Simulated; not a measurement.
# CuS (model structure) sheet: optical absorption, part 2 of 2

A sheet has no bulk dielectric constant, so the results for CuS (model structure) are given per area. The cell was made here by substitution or stacking, whether or not such a phase is known.

DFT, PBE, plane-wave PAW, default files, scalar-relativistic, independent-particle optical response without local fields.

So far: Set-up; Relaxation.

## (3) Ground state and bands

The self-consistent density comes first; it also tells whether there is a gap, which decides the occupations and the need for a Drude term.

This step: DFT, PBE, plane-wave PAW, default files, scalar-relativistic, ground state.

The cell differs from the one that the last finished run ended in (c 29.503 → 17.490 Å).

Input file input.yaml:

```yaml
crystal:
  lattice:
    - [3.8687820824, 0.0, 0.0]
    - [0.0, 3.8687820824, 0.0]
    - [0.0, 0.0, 17.49]
  atoms:
    - { symbol: Cu, position: [0.5, 0.0, 0.5] }
    - { symbol: Cu, position: [0.0, 0.5, 0.5] }
    - { symbol: S, position: [0.0, 0.0, 0.5712728283] }
    - { symbol: S, position: [0.5, 0.5, 0.4287271717] }
kpoints:
  mp_grid: { grid: [7, 7, 1] }
  band_path:
    path: [[0.5, 0.5, 0.0], [0.0, 0.0, 0.0], [0.0, 0.5, 0.0], [0.5, 0.5, 0.0]]
    npoints: 20
scf:
  occupations: { method: fermi_dirac, width: 0.05 }
  n_extra_bands: 8
hamiltonian:
  xc: pbe
  pseudopotentials: { kind: paw }
output:
  forces: true
  stress: true
  populations: true
  write_bands: true
  write_density: true
  write_potential: true
  elf: true
  volumetric_format: npy
```

On the command line:

```sh
$ dft run input.yaml --threads 4 --pin off --max-ram 8192MiB --backend cpu --events-out ev --progress --plain --runs-dir out
```

Numbers of over 12 decimals in the logs are rounded to 6 here.

Log:

```text
[...]
Crystal: 4 atoms, lattice volume = 261.781 Å³
Basis set: ecut = 420 eV, 5171 PW (Γ), exchange–correlation on 54×54×240 points (8 copies of the dense FFT grid, shifted against one another)
Bands: 33, of which v1, the nominal top of the filled ones, is band 25 counted from 1 (24 counted from 0)
Symmetry: 16 space group operations
[...]
k-points: 10 of 49
[...]
SCF iter   1: F=—  HF=-15054.638523 eV  |F-HF|=—  |Δ(HF+E_count)|=         —  Δρ=2.28e-3  dr2=1.01e-2  ethr=1.77e-3  ⟨swp⟩=8.4  Hψ=1754  notcnv=0  defer=9
[...]
SCF iter   9: F=-15054.635034 eV  HF=-15054.635034 eV  |F-HF|=2.40e-8  |Δ(HF+E_count)|=   9.78e-8  Δρ=4.08e-7  dr2=1.28e-9  ethr=2.00e-10  ⟨swp⟩=23.4  Hψ=2868  notcnv=0
SCF 1 converged in 9 iterations: F = -15054.635034 eV  dr2 = 1.28e-9
[...]
NSCF: frozen V_eff on 61 k-points
WARN: The output density's exchange-correlation potential varies sharply where the density is thin. Do not read a vacuum level from v_tot or v_xc, or from such a field of the output density. On a cell that repeats whose density bears no net charge and no dipole along the vacuum's axis use v_es (v_loc + v_h of the components); under efield.dipole_correction with no amplitude use v_es + v_field, which holds any externa [...]
SCF converged after 9 iterations
Free energy (F): -15054.635034 eV
[...]
Internal energy: -15054.602097 eV  (E = F + TS)
E sigma→0 (E₀):  -15054.618566 eV
Entropy (-TS):   -0.032937 eV (-8.234 meV/atom)
Fermi energy:    -1.986224 eV
[...]
--- Forces (eV/Å), atoms counted from 1 ---
  atom   1  Cu     0.00000000     0.00000000     0.00000000
  atom   2  Cu    -0.00000000     0.00000000     0.00000000
  atom   3  S      0.00000000     0.00000000     0.01545419
  atom   4  S      0.00000000     0.00000000    -0.01545419
  max |Σ_I F_I| component: 1.73e-18 eV/Å
--- Stress (GPa, compression-positive) ---
       -0.002723       0.000000       0.000000
        0.000000      -0.002723       0.000000
        0.000000       0.000000       0.023522
  P = ⅓ Tr σ = 0.0060 GPa (0.060 kbar)
--- Band table (eV; the first three rows and the last of 10) ---
  k-point 0: bands = [... 21 lower, -3.5786, -3.5786, -1.6354, -1.3704, -1.3704, 1.4766, 2.1849, 2.1925, ... 4 higher]
  k-point 1: bands = [... 21 lower, -3.8014, -3.2448, -1.7161, -1.6762, -1.4137, 1.9220, 2.2154, 3.1347, ... 4 higher]
  k-point 2: bands = [... 21 lower, -4.0106, -2.7592, -2.1469, -1.8453, -1.5606, 2.2703, 2.6366, 3.9106, ... 4 higher]
  k-point 9: bands = [... 21 lower, -4.4158, -3.4724, -3.4573, -3.3095, -3.2943, 3.2273, 3.3697, 4.3013, ... 4 higher]
--- Löwdin populations: 4 sites ---
  site symbol       q [e]
     0     Cu     18.2370
     1     Cu     18.2370
     2      S      6.5616
     3      S      6.5616
  spilling = 0.008057 (of n_electrons = 50.000000)
```

Elapsed: 2.5 s, on 4 threads of Intel Xeon 6975P-C (Granite Rapids), shared host; peak memory 0.71 GiB; 9 s of CPU time.

Numbers from this step:

* free energy: -15054.6350 eV
* Fermi energy: -1.986 eV
* electrons: 50
* symmetry operations: 16
* gap on the path: 0 eV

There are states at the Fermi level within the smearing, so the occupations stay smeared and the carriers get a Drude term. The cell is left with forces up to 0.02 eV/Å after its relaxation.

Electronic bands along the path, in eV, zero at the Fermi level; # counts the bands kept:

| point | #13 | #14 | #15 | #16 | #17 | #18 | #19 | #20 |
| --- | --- | --- | --- | --- | --- | --- | --- | --- |
| M | -1.63 | -1.63 | -1.49 | -1.49 | 5.22 | 5.22 | 6.27 | 6.27 |
| Γ | -1.59 | 0.35 | 0.62 | 0.62 | 3.46 | 4.17 | 4.18 | 5.52 |
| X | -0.21 | -0.21 | -0.05 | -0.05 | 4.59 | 4.59 | 7.07 | 7.07 |
| M | -1.63 | -1.63 | -1.49 | -1.49 | 5.22 | 5.22 | 6.27 | 6.27 |

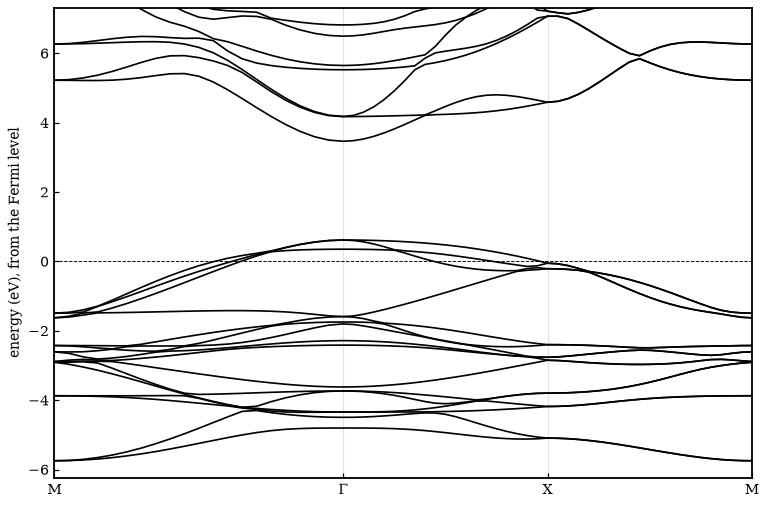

Electronic bands along the path.

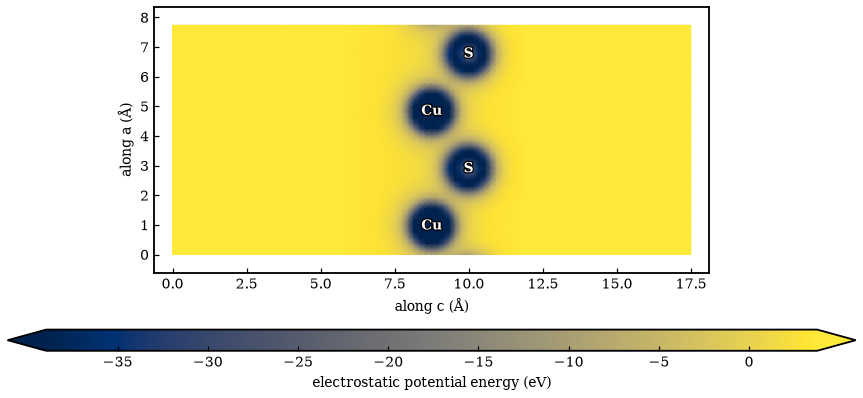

Electrostatic potential energy in the ca plane at fractional y = 0.000, with atoms of Cu and S within 0.2 Å of it. With pseudopotentials it is smooth inside the atoms' cores, unlike the true potential. The map starts off the cell's origin, so that atoms lie inside it.

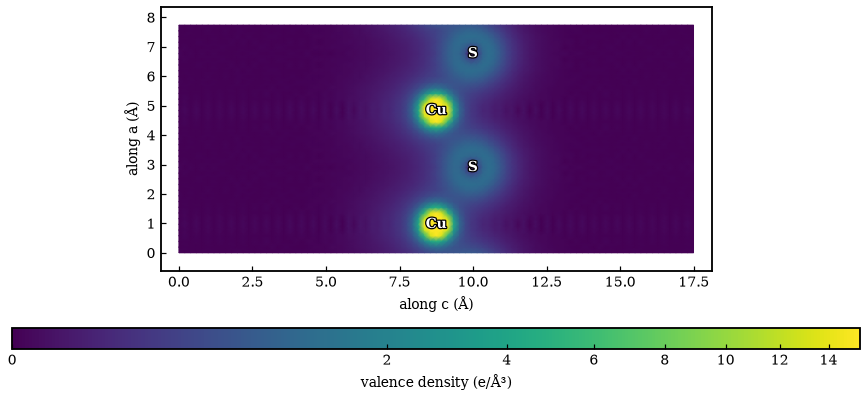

Valence density in the ca plane at fractional y = 0.000, with atoms of Cu and S within 0.2 Å of it. It is the smooth field of the valence electrons, not physical close to the nuclei. The map starts off the cell's origin, so that atoms lie inside it. The colour scale is stretched toward low values.

## (4) Spectrum

With the density converged, the vertical transitions are summed over the zone.

This step: DFT, PBE, plane-wave PAW, default files, scalar-relativistic, independent-particle optical response without local fields.

input.yaml, the sections that differ from step 3:

```yaml
kpoints:
  mp_grid: { grid: [9, 9, 1] }
scf:
  occupations: { method: fermi_dirac, width: 0.05 }
output:
  optics:
    e_range: [0, 15]
    de: 0.05
    sigma: 0.15
    drude_damping: 0.03
    nscf_kmesh: { grid: [16, 16, 1] }
    bands: { spectra_wanted_up_to: 15 }
# crystal, hamiltonian: as in step 3
```

Log:

```text
[...]
Crystal: 4 atoms, lattice volume = 261.781 Å³
Basis set: ecut = 420 eV, 5171 PW (Γ)
Bands: 30, of which v1, the nominal top of the filled ones, is band 25 counted from 1 (24 counted from 0)
Symmetry: 16 space group operations
[...]
k-points: 15 of 81
[...]
SCF iter   1: F=—  HF=-15054.636816 eV  |F-HF|=—  |Δ(HF+E_count)|=         —  Δρ=2.50e-3  dr2=1.13e-2  ethr=1.77e-3  ⟨swp⟩=10.3  Hψ=2530  notcnv=0
[...]
SCF iter  12: F=-15054.632642 eV  HF=-15054.632642 eV  |F-HF|=4.37e-11  |Δ(HF+E_count)|=  5.46e-12  Δρ=4.31e-8  dr2=3.94e-12  ethr=1.00e-12  ⟨swp⟩=3.9  Hψ=1197  notcnv=0
SCF 1 converged in 12 iterations: F = -15054.632642 eV  dr2 = 3.94e-12
[...]
WARN: output.optics: on 8 of the rows wanted, those up to 15.000 eV, the energy-loss function is not bounded in the bands left out, and is left empty along some axis. In full: what the bands over the 80 summed would add to eps1, eps2 and the energy-loss function is held between a lower and an upper bound (11 Lanczos steps). eps1, eps2 and their loss function (loss_summed_bands) are given on every row as the summed ba [...]
SCF converged after 12 iterations
Free energy (F): -15054.632642 eV
[...]
Internal energy: -15054.596809 eV  (E = F + TS)
E sigma→0 (E₀):  -15054.614726 eV
Entropy (-TS):   -0.035833 eV (-8.958 meV/atom)
Fermi energy:    -2.001664 eV
[...]
--- Band table (eV; the first three rows and the last of 15) ---
  k-point 0: bands = [... 21 lower, -3.5733, -3.5733, -1.6353, -1.3657, -1.3657, 1.4791, 2.1873, 2.1972, ... 1 higher]
  k-point 1: bands = [... 21 lower, -3.7692, -3.3385, -1.6578, -1.5970, -1.3916, 1.7700, 2.2095, 2.7900, ... 1 higher]
  k-point 2: bands = [... 21 lower, -3.8966, -2.9778, -1.9849, -1.7525, -1.4758, 2.2446, 2.3435, 3.7383, ... 1 higher]
  k-point 14: bands = [... 21 lower, -4.4080, -3.5126, -3.4722, -3.4111, -3.3592, 3.2308, 3.3210, 4.2952, ... 1 higher]
```

Wall time 26 s (4 threads); peak memory 1.8 GiB; 98 s of CPU time.

Read-outs, printed or worked out from the files:

```
strongest absorbance peak                           : 6.493 eV
peak absorbance                                     : 15.50 %
bands summed                                        : 80
spectra valid up to                                 : 20.88 eV
program's estimate of the k-sum error in Im epsilon : 0.29 %
electrons in the f-sum                              : 17.63
```

The absorbance of the free sheet, E ∥ x or y has structure finer than the step of the table below, so its rows give means over 1 eV, whole bins alone (the curve runs from 0.3 to 15 eV). Peaks (eV: height): 2.4: 4.40, 4.1: 3.22, 6.5: 15.5, 8.5: 15.2, 11.2: 6.82.

Absorbance of the free sheet, E ∥ x or y against photon energy; means over each step:

| photon energy (eV) | absorbance of the free sheet, E ∥ x or y (%) |
| --- | --- |
| 1 | 0.288 |
| 2 | 2.19 |
| 3 | 1.85 |
| 4 | 1.62 |
| 5 | 5.34 |
| 6 | 8.42 |
| 7 | 10.1 |
| 8 | 10.6 |
| 9 | 14.0 |
| 10 | 8.36 |
| 11 | 5.11 |
| 12 | 4.77 |
| 13 | 4.00 |
| 14 | 3.77 |

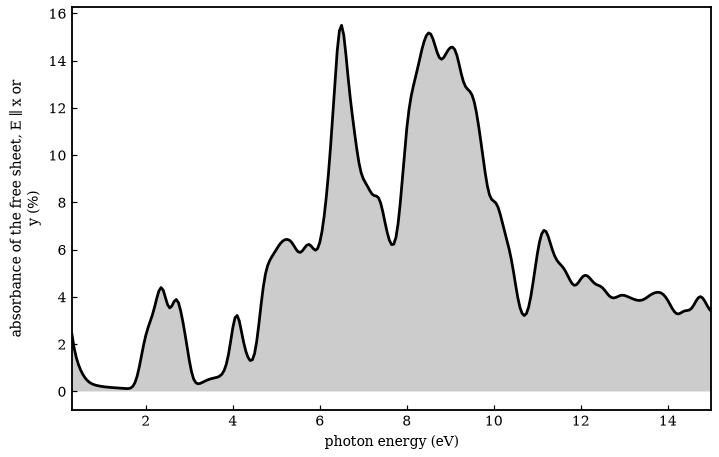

Absorbance of the free sheet, E ∥ x or y, plotted against photon energy.

The Im polarisability per area, E ∥ x or y has structure finer than the step of the table below, so its rows give means over 0.5 eV, whole bins alone (the curve runs from 0.3 to 15 eV). Peaks (eV: height): 2.35: 3.08, 4.10: 1.27, 6.50: 4.47, 8.50: 3.33, 11.15: 1.03.

The Im polarisability per area, E ∥ x or y by photon energy; means over each step:

| photon energy (eV) | Im polarisability per area, E ∥ x or y (Å) |
| --- | --- |
| 1.0 | 0.368 |
| 1.5 | 0.166 |
| 2.0 | 1.73 |
| 2.5 | 2.59 |
| 3.0 | 0.901 |
| 3.5 | 0.237 |
| 4.0 | 0.864 |
| 4.5 | 0.854 |
| 5.0 | 1.98 |
| 5.5 | 1.87 |
| 6.0 | 1.99 |
| 6.5 | 3.85 |
| 7.0 | 2.33 |
| 7.5 | 1.64 |
| 8.0 | 2.35 |
| 8.5 | 3.20 |
| 9.0 | 2.92 |
| 9.5 | 2.31 |
| 10.0 | 1.40 |
| 10.5 | 0.742 |
| 11.0 | 0.828 |
| 11.5 | 0.800 |
| 12.0 | 0.649 |
| 12.5 | 0.570 |
| 13.0 | 0.504 |
| 13.5 | 0.484 |
| 14.0 | 0.443 |
| 14.5 | 0.401 |

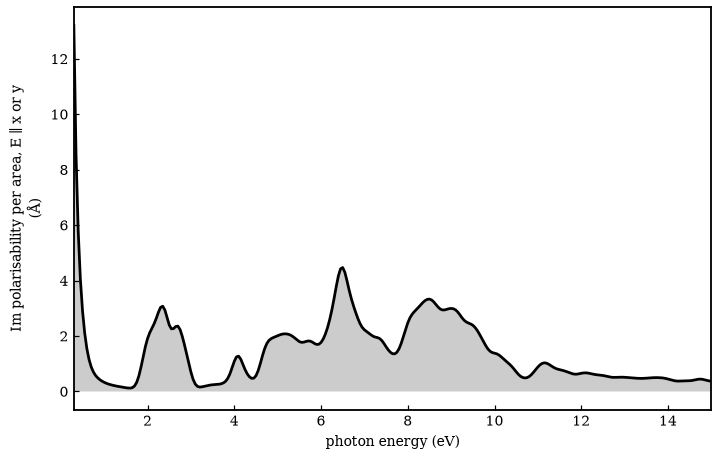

Im polarisability per area, E ∥ x or y against photon energy.

The Re polarisability per area, E ∥ x or y by photon energy:

| photon energy (eV) | Re polarisability per area, E ∥ x or y (Å) |
| --- | --- |
| 2 | 1.52 |
| 4 | 1.80 |
| 6 | 1.99 |
| 8 | 1.21 |
| 10 | -1.65 |
| 12 | -0.834 |
| 14 | -0.698 |

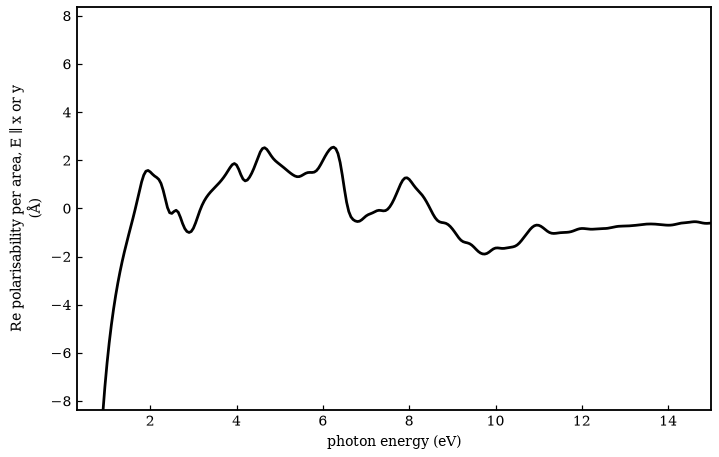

Re polarisability per area, E ∥ x or y against photon energy. Below 1 eV the curve runs off the scale.

## (5) Summary of results

* gap on the path: 0 eV
* strongest absorbance peak: 6.49 eV
* peak absorbance: 15.5 %

At this level (PBE, independent particles) the CuS sheet is metallic or nearly so and absorbs 3.9 % of green light at normal incidence. In the base run the highest peak of the absorbance, the carriers’ rise at the lowest energies apart, is 15.5 % of normally incident light, at 6.49 eV (E ∥ x, up to 15 eV). The carriers' damping of 0.03 eV is typed, not computed; it shapes the response at the lowest energies. The run has no spin polarisation; magnetic order or correlation, untested here, could change the spectrum. In the base run the cell is 17.5 Å high, and the in-plane polarisability is (ε − 1) times that height over 4π; a run in another cell uses its own height. The Fermi-Dirac width of 0.05 eV acts as an electron temperature of 580 K in the carriers' term.

[Logs are printed without paths, hosts, clocks, repeated set-up lines and the standing remarks that a program may print on its own settings, such as how far it seeks lower states.]

[Hosts, paths, dates, database ids (printed as entryN), source tags and the programs' standing remarks are cut or masked in the printed files.]
